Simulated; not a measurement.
**Cost against accuracy in the optics of Si (model structure)**

Settings are changed, step by step, from a base run on Si (model structure). The structure is a model built here, which may or may not match a known phase.

Program: an electronic-structure code. Level of theory: DFT, PBE, plane-wave PAW, default files, scalar-relativistic, independent-particle optical response without local fields. Results are calculated unless marked as measured.

## (1) The starting structure

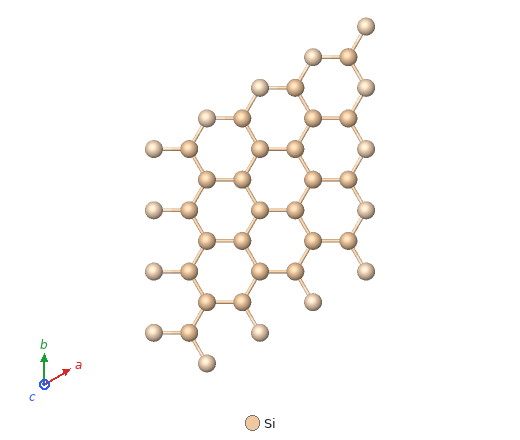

Start, viewed from above; silicon light orange. 3×3×1 cells are drawn. Some periodic images of atoms are drawn too.

The cell holds 2 atoms: 2 Si. Cell: a = 3.474 Å, b = 3.474 Å, c = 23.951 Å, α = 90.0°, β = 90.0°, γ = 60.0°. All C replaced by Si in a single layer of C. Vacuum lies along c. The height across the vacuum is the one that the program set for its solve, not the one typed.

## (2) Relaxation

Spectra hang on bond lengths, so the cell is first brought to its minimum.

This step: DFT, PBE, plane-wave PAW, default files, scalar-relativistic, relaxation.

File input.yaml:

```yaml
crystal:
  lattice:
    - [3.47402859, 0.0, 0.0]
    - [1.73701429, 3.00859701, 0.0]
    - [0.0, 0.0, 16.05355218]
  atoms:
    - { symbol: Si, position: [0.0, 0.0, 0.49764077] }
    - { symbol: Si, position: [0.33333333, 0.33333333, 0.50235923] }
  periodic: [true, true, false]
kpoints:
  mp_grid: { grid: [9, 9, 1] }
scf:
  occupations: { method: fermi_dirac, width: 0.05 }
hamiltonian:
  xc: pbe
  pseudopotentials: { kind: paw }
output:
  forces: true
  stress: true
relax:
  f_tol: 0.02
  max_steps: 50
  cell: {}
```

Started as:

```bash
> dft run input.yaml --threads 4 --pin off --max-ram 8192MiB --backend cpu --events-out ev --progress --plain --runs-dir out
```

Numbers of over 12 decimals in the logs are rounded to 6 here.

The program printed:

```text
[...]
F+E_penalty+E_count = -1270.33722337 eV   max|allowed force component| = 3.163e-6 eV/Å   (the final SCF, on the basis selected at the relaxed cell)
  cell:  # Å, volume = 310.3894 Å³
    - [3.868315, 3.214384333510676e-9, 0]
    - [1.934157, 3.350059, 0]
    - [0, 0, 23.951496]
  atoms:
    - { symbol: Si, position: [5.898059818321144e-17, 3.9625125336463023e-17, 0.325674] }
    - { symbol: Si, position: [0.333333, 0.333333, 0.344579] }
[key lines of the parts left out:]
SCF converged after 5 iterations
Free energy (F): -1270.337223 eV
Fermi energy:    -4.597742 eV
P = ½ c Tr σ = 0.0020 N/m
```

It took 4.1 s on 4 threads of Intel Xeon Platinum 8488C (Sapphire Rapids), shared host; peak memory 0.55 GiB; 13 s of CPU time.

With the open boundary the program solves in a cell lengthened to 24.0 Å along the normal; volumes below are of that cell.

The steps of the relaxation:

```tsv
step	energy less that of the first step (eV)	largest force component (eV/Å)	volume (Å³)
1	0.0000	0.4622	250.34
2	-1.1584	0.3491	275.34
3	-1.6367	0.2543	299.92
4	-1.7036	0.1592	309.67
5	-1.7074	0.0679	308.70
6	-1.7091	0.0018	310.04
7*	-1.7151	0.0019	310.04
8	-1.7151	0.0000	310.39
9*	-1.7151	0.0000	310.39
```

Relaxation steps marked * repeat the geometry before them on a plane-wave basis chosen anew for their cell, so energy and pressure can jump there.

Forces are held to the 12 operations that the run works with; a distortion that breaks them can't arise in this run.

```tsv
cell as run	before	after	change
a (Å)	3.474	3.868	+11.3 %
b (Å)	3.474	3.868	+11.3 %
```

The atoms that moved most (Å, along periodic axes as changes of fractional coordinates times the final cell, across vacuum about the mean position):

```tsv
atom	dx	dy	dz	length
Si1	0.000	0.000	-0.189	0.189
Si2	0.000	0.000	0.189	0.189
```

The relaxed structure:

```cif
data_structure
_symmetry_space_group_name_H-M 'P 1'
_symmetry_Int_Tables_number 1
_cell_length_a 3.8683
_cell_length_b 3.8683
_cell_length_c 23.9515
_cell_angle_alpha 90.000
_cell_angle_beta 90.000
_cell_angle_gamma 60.000
_cell_volume 310.39
loop_
_atom_site_label
_atom_site_type_symbol
_atom_site_fract_x
_atom_site_fract_y
_atom_site_fract_z
_atom_site_occupancy
Si1 Si 0.00000 0.00000 0.32567 1
Si2 Si 0.33333 0.33333 0.34458 1
```

## (3) Spectrum

The spectrum is a sum over vertical transitions between filled and empty bands at the fixed density, so many empty bands are needed.

This step: DFT, PBE, plane-wave PAW, default files, scalar-relativistic, independent-particle optical response without local fields.

File input.yaml:

```yaml
crystal:
  lattice:
    - [3.8683149093, 3.2e-09, 0.0]
    - [1.9341574519, 3.3500589829, 0.0]
    - [0.0, 0.0, 15.45]
  atoms:
    - { symbol: Si, position: [0.0, 0.0, 0.4853466039] }
    - { symbol: Si, position: [0.3333333333, 0.3333333333, 0.5146533961] }
kpoints:
  mp_grid: { grid: [11, 11, 1] }
scf:
  occupations: { method: fermi_dirac, width: 0.05 }
hamiltonian:
  xc: pbe
  pseudopotentials: { kind: paw }
output:
  optics:
    e_range: [0, 20]
    de: 0.05
    sigma: 0.15
    drude_damping: 0.05
    nscf_kmesh: { grid: [18, 18, 1] }
    bands: { spectra_wanted_up_to: 20 }
```

The program printed:

```text
[...]
Crystal: 2 atoms, lattice volume = 200.218 Å³
Basis set: ecut = 420 eV, 3939 PW (Γ)
Bands: 8, of which v1, the nominal top of the filled ones, is band 4 counted from 1 (3 counted from 0)
[...]
k-points: 16 of 121
[...]
SCF 1 converged in 8 iterations: F = -1270.341546 eV  dr2 = 1.32e-12
[...]
SCF converged after 8 iterations
Free energy (F): -1270.341546 eV
[...]
Fermi energy:    -2.385317 eV
[...]
(head of the table of spectra)
# intraband_term = drude
# n_periodic_directions = 2
# eps1_interband_at_0(xx yy zz xy xz yz) = 22.936269 22.936269 1.976462 0.000000 0.000000 -0.000000
# eps1_interband_at_0_completed(xx yy zz) = 22.937740 22.937740 1.978139
# k_sum = mesh_cells
# eps2_relative_error = 0.0004
# drude_weight_relative_error = 0.0013
# eps1_interband_at_0_relative_error = 0.0037
# f_sum_interband_n_eff(xx yy zz) = 7.145205 7.145205 7.022679
# f_sum_interband_n_eff_momentum_only(xx yy zz) = 8.649926 8.649926 8.794303
# fermi_ev = -2.376763
# fermi_mp_grid = 18 18 1
# fermi_mp_shift = 0 0 0
# occupation_method = fermi_dirac
# smearing_width_ev = 5e-2
# drude_damping_ev = 5e-2
# drude_plasma_energy_squared_ev2(xx yy zz xy xz yz) = 0.259526 0.259526 0.000000 -0.000000 0.000000 0.000000
# drude_plasma_energy_ev(xx yy zz) = 0.509437 0.509437 0.000000
# f_sum_intraband_n_eff(xx yy zz) = 0.037685 0.037685 0.000000
# f_sum_n_eff(xx yy zz) = 7.182890 7.182890 7.022679 of n_electrons = 8.000000
```

Run time: 17 s. Hardware: 4 threads; peak memory 1.1 GiB.

Numbers from this step:

* strongest absorbance peak: 3.850 eV
* peak absorbance: 25.93 %
* bands summed: 70
* spectra valid up to: 26.69 eV
* program's estimate of the k-sum error in Im epsilon: 0.04 %
* electrons in the f-sum: 7.183

The absorbance of the free sheet, E ∥ x or y has structure finer than the step of the table below, so its rows give means over 2 eV, whole bins alone (the curve runs from 0.3 to 20 eV). Peaks (eV: height): 1.6: 8.87, 3.9: 25.9.

The absorbance of the free sheet, E ∥ x or y by photon energy; means over each step:

```tsv
photon energy (eV)	absorbance of the free sheet, E ∥ x or y (%)
2	3.80
4	12.1
6	4.79
8	1.75
10	0.970
12	0.708
14	0.454
16	0.330
18	0.204
```

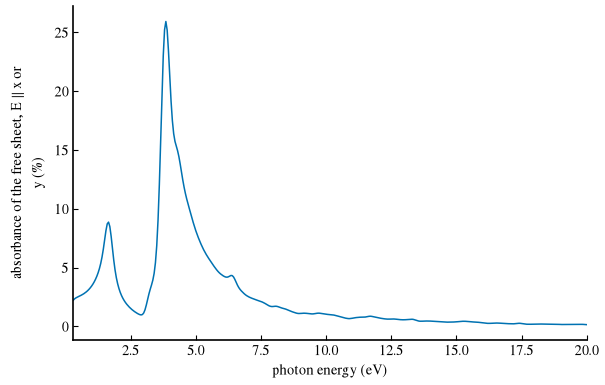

Absorbance of the free sheet, E ∥ x or y against photon energy.

## (4) Functional r2SCAN

Against step 3, at the same geometry, the functional and the cutoff change.

One rung up from the GGA: a meta-GGA.

This step: DFT, r2SCAN, plane-wave PAW, default files, scalar-relativistic, independent-particle optical response without local fields.

input.yaml: that of step 3 with these lines changed.

```diff
@@ -13,3 +13,3 @@
 hamiltonian:
-  xc: pbe
+  xc: r2scan
   pseudopotentials: { kind: paw }
```

Total energies of two functionals don't compare. The cutoff isn't typed and follows the default for these files.

The program printed:

```text
[...]
Crystal: 2 atoms, lattice volume = 200.218 Å³
Basis set: ecut = 500 eV, 5055 PW (Γ), exchange–correlation on 120×120×480 points (64 copies of the dense FFT grid, shifted against one another)
Bands: 8, of which v1, the nominal top of the filled ones, is band 4 counted from 1 (3 counted from 0)
[...]
k-points: 16 of 121
[...]
SCF 1 converged in 7 iterations: F = -1276.709173 eV  dr2 = 6.97e-12
[...]
SCF converged after 7 iterations
Free energy (F): -1276.709173 eV
[...]
Fermi energy:    -2.476791 eV
[...]
(head of the table of spectra)
# intraband_term = drude
# n_periodic_directions = 2
[...]
# eps1_interband_at_0_completed(xx yy zz) = 22.566083 22.566083 1.913279
# k_sum = mesh_cells
# eps2_relative_error = 0.0004
# drude_weight_relative_error = 0.0013
# eps1_interband_at_0_relative_error = 0.0037
# f_sum_interband_n_eff(xx yy zz) = 7.590945 7.590945 7.478576
# f_sum_interband_n_eff_momentum_only(xx yy zz) = 8.117990 8.117990 8.258456
# fermi_ev = -2.467895
# fermi_mp_grid = 18 18 1
# fermi_mp_shift = 0 0 0
# occupation_method = fermi_dirac
# smearing_width_ev = 5e-2
# drude_damping_ev = 5e-2
[...]
# drude_plasma_energy_ev(xx yy zz) = 0.509208 0.509208 0.000000
# f_sum_intraband_n_eff(xx yy zz) = 0.037651 0.037651 0.000000
# f_sum_n_eff(xx yy zz) = 7.628597 7.628597 7.478576 of n_electrons = 8.000000
```

Wall time 32 s (4 threads); peak memory 1.6 GiB; 2 min of CPU time.

Numbers from this step:

| Quantity | Value |
| --- | --- |
| strongest absorbance peak | 4.247 eV |
| peak absorbance | 26.57 % |
| spectra valid up to | 28.36 eV |
| electrons in the f-sum | 7.629 |

The absorbance of the free sheet has structure finer than the step of the table below, so its rows give means over 1 eV, whole bins alone (the curve runs from 0.3 to 20 eV). Peaks (eV: height): base run 1.6: 8.87, 3.9: 25.9; functional r2SCAN 1.8: 9.02, 4.2: 26.6.

The runs together. The absorbance of the free sheet by photon energy; means over each step:

```tsv
photon energy (eV)	base run (%)	functional r2SCAN (%)
1	3.87	3.48
2	4.59	5.33
3	2.23	1.12
4	17.5	13.2
5	8.45	12.2
6	4.62	5.86
7	2.71	3.79
8	1.73	2.22
9	1.16	1.52
10	1.03	1.18
11	0.744	0.942
12	0.736	0.796
13	0.588	0.748
14	0.433	0.596
15	0.397	0.451
16	0.318	0.421
17	0.251	0.342
18	0.197	0.270
19	0.174	0.205
```

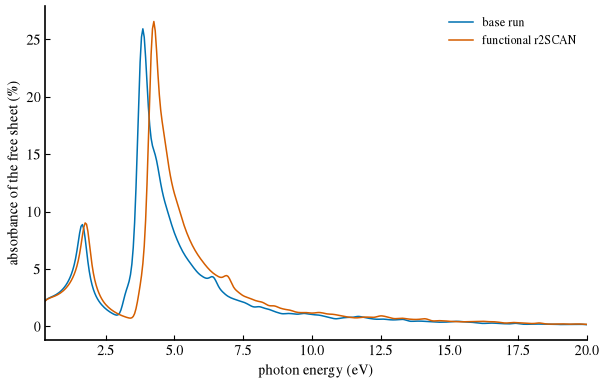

Absorbance of the free sheet against photon energy.

The strongest peak goes from 3.85 to 4.25 eV, at 1.9 times the base run's time.

## (5) Another setting tried

In this try the input is made faulty on purpose, to show what that does.

This step: DFT, PBE, plane-wave PAW, default files, scalar-relativistic, independent-particle optical response without local fields.

input.yaml: that of step 4 with these lines changed.

```diff
@@ -11,5 +11,6 @@
 scf:
-  occupations: { method: fermi_dirac, width: 0.05 }
+  occupations: { method: fixed }
+  max_iter: 80
 hamiltonian:
-  xc: r2scan
+  xc: pbe
   pseudopotentials: { kind: paw }
```

The program printed:

```text
Engine: dft, x86_64-unknown-linux-gnu
Pseudopotentials: kind: paw
Pseudopotential: Si, paw, valence charge 4, recommended cutoff 420 eV (normal), Si.paw
Functional definition: PBE
  parameter kappa = 0.804
  parameter beta = 0.066725
  exchange = pbe_x(kappa = kappa, mu = beta*pi^2/3)
  correlation = pbe_c(beta = beta)
Crystal: 2 atoms, lattice volume = 200.218 Å³
Basis set: ecut = 420 eV, 3939 PW (Γ)
Bands: 8, of which v1, the nominal top of the filled ones, is band 4 counted from 1 (3 counted from 0)
Symmetry: 12 space group operations
Space group: P-3m1 (ITA 164), of the structure as read, at distance tolerance 5.9e-5 Å
k-points: 16 of 121
Non-local potential: Si, projectors of the file, l = 0: 2, l = 1: 2, l = 2: 2
PAW form: soft (Blöchl's): semilocal exchange-correlation on the pseudo side does not see the compensation charge
PAW one-centre angular grid: Si, 110 points (default); XC on 64 Gauss nodes
Initial density: superposition of atomic densities (neutral atoms: chi_scale 0, normalization atom), corrected by the library's trained network
Initial wavefunctions: pseudopotential atomic-orbital guess
Functional: x = pbe(κ = 0.804, μ = 0.219515), c = pbe(β = 0.066725)
SCF iter   1: F=—  HF=-1270.336619 eV  |F-HF|=—  |Δ(HF+E_count)|=         —  Δρ=7.71e-4  dr2=1.74e-3  ethr=1.77e-3  ⟨swp⟩=5.6  Hψ=1029  notcnv=0  defer=29
preconditioner: auto → none  [insulator: Δε(μ)=0.611 eV  Ē_g=8.397 eV  n_scr=6 (ndim 8)  ℏωp=7.4 eV  f_vac=0.670  ε∞_Penn≈1.8]
SCF iter   2: F=—  HF=-1270.340695 eV  |F-HF|=—  |Δ(HF+E_count)|=   4.08e-3  Δρ=3.75e-4  dr2=3.78e-4  ethr=2.17e-5  ⟨swp⟩=2.9  Hψ=351  notcnv=0  defer=32
SCF iter   3: F=—  HF=-1270.341503 eV  |F-HF|=—  |Δ(HF+E_count)|=   8.09e-4  Δρ=8.08e-5  dr2=1.54e-5  ethr=4.72e-6  ⟨swp⟩=2.8  Hψ=227  notcnv=0  defer=32
SCF iter   4: F=—  HF=-1270.341504 eV  |F-HF|=—  |Δ(HF+E_count)|=   6.54e-7  Δρ=2.61e-5  dr2=1.23e-6  ethr=1.93e-7  ⟨swp⟩=2.2  Hψ=176  notcnv=0  defer=29
SCF iter   5: F=—  HF=-1270.341524 eV  |F-HF|=—  |Δ(HF+E_count)|=   1.96e-5  Δρ=1.49e-6  dr2=4.46e-9  ethr=1.54e-8  ⟨swp⟩=2.6  Hψ=192  notcnv=0  defer=25
SCF iter   6: F=—  HF=-1270.341524 eV  |F-HF|=—  |Δ(HF+E_count)|=   1.04e-8  Δρ=4.00e-7  dr2=3.91e-10  ethr=5.57e-11  ⟨swp⟩=2.4  Hψ=198  notcnv=0  defer=25
SCF iter   7: F=-1270.341524 eV  HF=-1270.341524 eV  |F-HF|=7.28e-12  |Δ(HF+E_count)|=  2.74e-10  Δρ=5.27e-8  dr2=7.72e-12  ethr=1.00e-12  ⟨swp⟩=7.1  Hψ=1002  notcnv=0
SCF 1 converged in 7 iterations: F = -1270.341524 eV  dr2 = 7.72e-12
[...]
NSCF: frozen V_eff on 37 k-points
WARN: output.optics: the band pass at 67 bands failed: optics analysis refused: output.optics: at fractional k = (0.333333, -0.333333, 0.000000) (k-point 36, solve channel 0) the direct gap between bands 3 and 4 (all counted from 0) is 5.596e-14 eV. It must reach both output.optics.direct_gap_floor, 1.000e-3 eV, and the eigensolver's uncertainty on these two levels, 6.630e-7 eV. The gap is under the eigensolver's unc [...]
NSCF: frozen V_eff on 37 k-points
WARN: output.optics: not made: optics analysis refused: output.optics: at fractional k = (0.333333, -0.333333, 0.000000) (k-point 36, solve channel 0) the direct gap between bands 3 and 4 (all counted from 0) is 8.438e-15 eV. It must reach both output.optics.direct_gap_floor, 1.000e-3 eV, and the eigensolver's uncertainty on these two levels, 8.158e-7 eV. The gap is under the eigensolver's uncertainty, and their sum  [...]
SCF converged after 7 iterations
Free energy (F): -1270.341524 eV
Harris-Foulkes:  -1270.341524 eV  (|F-HF|=7.28e-12)
Internal energy: -1270.341524 eV  (E = F + TS)
E sigma→0 (E₀):  -1270.341524 eV
Fermi energy:    -2.690992 eV
--- Per-component energies (eV) ---
  E_band       = -58.533508
  E_kinetic    = 77.645241
  E_local      = -889.443158  (includes V_loc(G=0)·N_el)
  E_nonlocal   = 52.292987
  E_hartree    = 398.244260
  E_xc         = -108.473843
  E_vxc        = -90.803414  (∫ρ·V_xc dr)
  E_paw        = -1025.328683  (= ΣΔE_a)
  E_vpaw       = -4.713761  (= ΣTr[D̂ρ^β])
  E_aug_tail   = 0.000013  (compensation charges beyond the density's cutoff)
  E_ewald      = 224.721660
  E_smearing   = -0.000000  (= −TS)
  E_closure    = 0.000000  (closes the sum)
  Σ components = -1270.341524   (vs F -1270.341524, Δ=0.00e0)
--- Band table (eV; the first three rows and the last of 16) ---
  k-point 0: bands = ["-13.4602", "-5.5375", "-3.6362", "-3.6362", "-0.5128", "0.1992", "0.5982", "0.5982"]
  k-point 1: bands = ["-13.3639", "-5.4745", "-4.3344", "-3.8047", "-0.0849", "0.2634", "0.7273", "0.9521"]
  k-point 2: bands = ["-13.0777", "-5.8668", "-5.0175", "-4.1760", "-0.3480", "0.3905", "1.8712", "1.9408"]
  k-point 15: bands = ["-10.5495", "-9.8940", "-6.7427", "-2.6910", "-2.0795", "1.7364", "2.4048", "3.9408"]
Error: optics analysis refused: output.optics: at fractional k = (0.333333, -0.333333, 0.000000) (k-point 36, solve channel 0) the direct gap between bands 3 and 4 (all counted from 0) is 8.438e-15 eV. It must reach both output.optics.direct_gap_floor, 1.000e-3 eV, and the eigensolver's uncertainty on these two levels, 8.158e-7 eV. The gap is under the eigensolver's uncertainty, and their sum is under the floor. If t [...]
```

It took 3.6 s on 4 threads; peak memory 0.6 GiB.

The run stopped after its SCF cycle had converged; no result of it is taken.

The program's message: “Error: optics analysis refused: output.optics: at fractional k = (0.333333, -0.333333, 0.000000) (k-point 36, solve channel 0) the direct gap between bands 3 and 4 (all counted from 0) is 8.438e-15 eV …”

The fault put into the input: fixed occupations whatever the gap (scf.occupations = {"method": "fixed"}).

The base run's input doesn't have this fault.

## (6) Settings drawn wide

A setting or two is moved away from the usual value to see whether the spectrum cares.

input.yaml: that of step 5 with these lines changed.

```diff
@@ -9,6 +9,6 @@
 kpoints:
-  mp_grid: { grid: [11, 11, 1] }
+  mp_grid: { grid: [16, 16, 1] }
 scf:
-  occupations: { method: fixed }
-  max_iter: 80
+  occupations: { method: fermi_dirac, width: 0.05 }
+  n_extra_bands: 16
 hamiltonian:
```

The program printed:

```text
[...]
Crystal: 2 atoms, lattice volume = 200.218 Å³
Basis set: ecut = 420 eV, 3939 PW (Γ)
Bands: 20, of which v1, the nominal top of the filled ones, is band 4 counted from 1 (3 counted from 0)
[...]
k-points: 30 of 256
[...]
SCF 1 converged in 9 iterations: F = -1270.341934 eV  dr2 = 1.47e-12
[...]
SCF converged after 9 iterations
Free energy (F): -1270.341934 eV
[...]
Fermi energy:    -2.379025 eV
[...]
(head of the table of spectra)
# intraband_term = drude
# n_periodic_directions = 2
[...]
# eps1_interband_at_0_completed(xx yy zz) = 22.937716 22.937716 1.978116
# k_sum = mesh_cells
# eps2_relative_error = 0.0004
# drude_weight_relative_error = 0.0013
# eps1_interband_at_0_relative_error = 0.0037
# f_sum_interband_n_eff(xx yy zz) = 7.145198 7.145198 7.022667
# f_sum_interband_n_eff_momentum_only(xx yy zz) = 8.649932 8.649932 8.794307
# fermi_ev = -2.376959
# fermi_mp_grid = 18 18 1
# fermi_mp_shift = 0 0 0
# occupation_method = fermi_dirac
# smearing_width_ev = 5e-2
# drude_damping_ev = 5e-2
[...]
# drude_plasma_energy_ev(xx yy zz) = 0.509437 0.509437 0.000000
# f_sum_intraband_n_eff(xx yy zz) = 0.037685 0.037685 0.000000
# f_sum_n_eff(xx yy zz) = 7.182883 7.182883 7.022667 of n_electrons = 8.000000
```

Elapsed: 17 s, on 4 threads; peak memory 1.1 GiB.

Numbers from this step:

```
strongest absorbance peak : 3.850 eV
peak absorbance           : 25.93 %
spectra valid up to       : 26.69 eV
electrons in the f-sum    : 7.183
```

The absorbance of the free sheet has structure finer than the step of the table below, so its rows give means over 1 eV, whole bins alone (the curve runs from 0.3 to 20 eV). Peaks (eV: height): base run 1.6: 8.87, 3.9: 25.9; settings drawn wide 1.6: 8.87, 3.9: 25.9.

The runs together. Table of absorbance of the free sheet by photon energy; means over each step:

```tsv
photon energy (eV)	base run (%)	settings drawn wide (%)
1	3.87	3.87
2	4.59	4.59
3	2.23	2.23
4	17.5	17.5
5	8.45	8.45
6	4.62	4.62
7	2.71	2.71
8	1.73	1.73
9	1.16	1.16
10	1.03	1.03
11	0.744	0.744
12	0.736	0.736
13	0.588	0.588
14	0.433	0.433
15	0.397	0.397
16	0.318	0.318
17	0.251	0.251
18	0.197	0.197
19	0.174	0.174
```

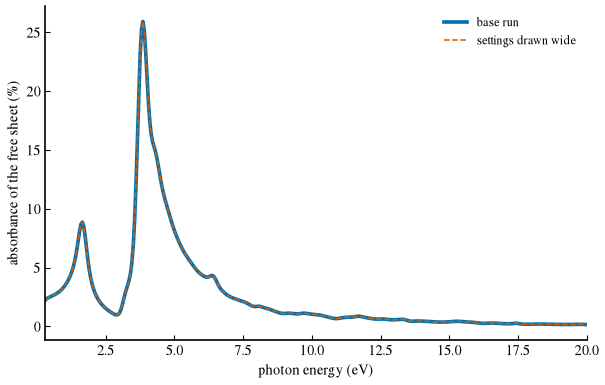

Absorbance of the free sheet against photon energy.

The strongest peak stays at 3.85 eV, at about the same cost.

(Continued in part 2 of 2.)

[Logs are printed without paths, hosts, clocks, repeated set-up lines and the standing remarks that a program may print on its own settings, such as how far it seeks lower states.]

[Hosts, paths, dates, database ids (printed as entryN), source tags and the programs' standing remarks are cut or masked in the printed files.]
